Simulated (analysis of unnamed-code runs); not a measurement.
# Polaron hop: hole on O in CdWO₄

In CdWO₄ (P2/c) one electron was removed, and the hole traps itself on an O atom with the lattice distorted round it. The picture follows the energy (PBEsol+U, 72 atoms) while all atoms move in a straight line from the structure with the hole on one atom to that with it on another, 2.7 Å away, keeping the lowest state found at each point.

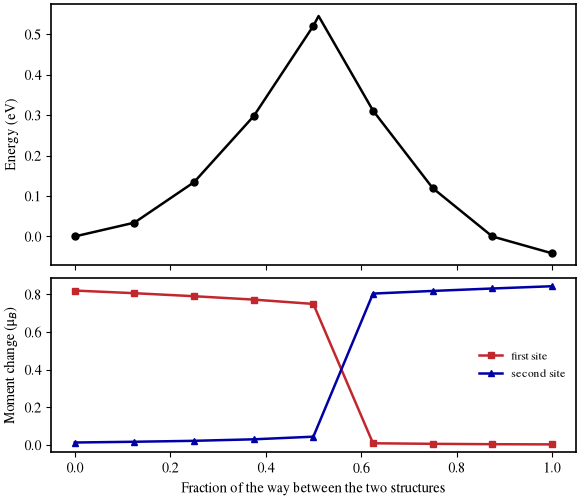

The energy rises to about 0.55 eV, where the state with the hole on the first atom crosses that with it on the second, 0.51 of the way along and the end lies 0.04 eV below the start. At the start the hole sits on the first O atom, whose moment differs from that in the host by 0.82 μB; at the end it sits on the second. The straight line between the structures isn't the lowest path, and only a few of its points were run, so this is a rough figure for the barrier. Both the trapping and the barrier depend on the U that was chosen.

Values given without a source come from calculations.

Measured cost of this study's runs, whether or not they are used above (CdWO4, 72 atoms, k-mesh 1×1×1, cutoff 420 eV), all on 8 threads of AMD EPYC 7B13 (Zen 3), shared host:

| run | level | charge | runs | wall time |
| --- | --- | --- | --- | --- |
| relaxation of atoms | PBEsol+U | 0 | 1 | 37 s |
| relaxation of atoms | PBEsol+U, spin-polarised | +1 | 2 | 1.8 to 2.6 min each |
| SCF, from a saved state | PBEsol+U, spin-polarised | +1 | 10 | 18 to 26 s each |
| SCF | PBEsol+U, spin-polarised | +1 | 1 | 30 s |

Each time is that of one step. Some steps read the files of earlier runs, which need not all be listed here.
